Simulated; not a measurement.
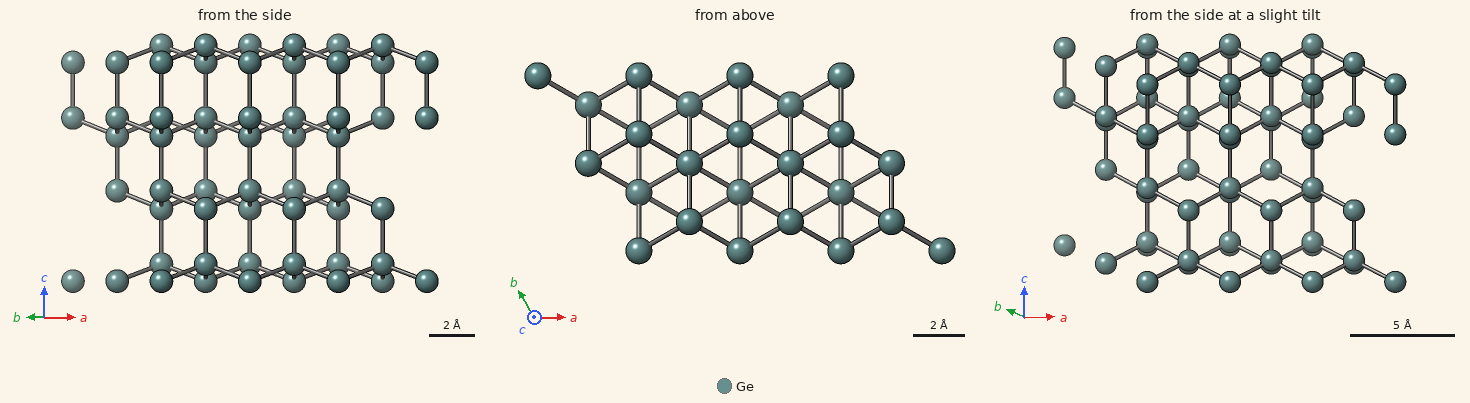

A ball-and-stick picture of a periodic slab, seen from the side, from above and from the side at a slight tilt. The surface normal points up in side views; the vacuum is left out. 3×2 cells are drawn in the plane, with atoms at the edges repeated.

The cell holds 8 Ge. The slab was cut from bulk Ge (Fd-3m).

> How far apart are the outermost atoms along the normal?

About 11 Å from the lowest to the highest atom.

> How are the atomic planes stacked?

Eight planes: Ge / Ge / Ge / Ge / Ge / Ge / Ge / Ge.

> On which plane does the slab lie?

(1 1 1).

Setup: unnamed code, DFT LDA, scalar-relativistic, plane waves, PAW; 420 eV cutoff, a 9×9×1 mesh of k-points, Gaussian smearing of 0.1 eV, no spin polarisation.

> Estimate the work function for the two faces.

4.91 eV on both faces.

The initial geometry was a structure based on an entry of the Materials Project, from which, or from its relaxed cell, a slab was cut. The atoms were relaxed in a fixed cell with DFT LDA, scalar-relativistic, plane waves, PAW.

Cost: the LDA relaxation behind this (8 atoms in its input) took 30 s of wall time on 4 threads of Arm Neoverse V2, with a peak memory of 0.85 GiB. The command was `dft run input.yaml --threads 4 --pin off --max-ram 8192MiB --backend cpu --events-out ev --progress --plain --runs-dir out`. The host was shared with other jobs. The program was a development build.
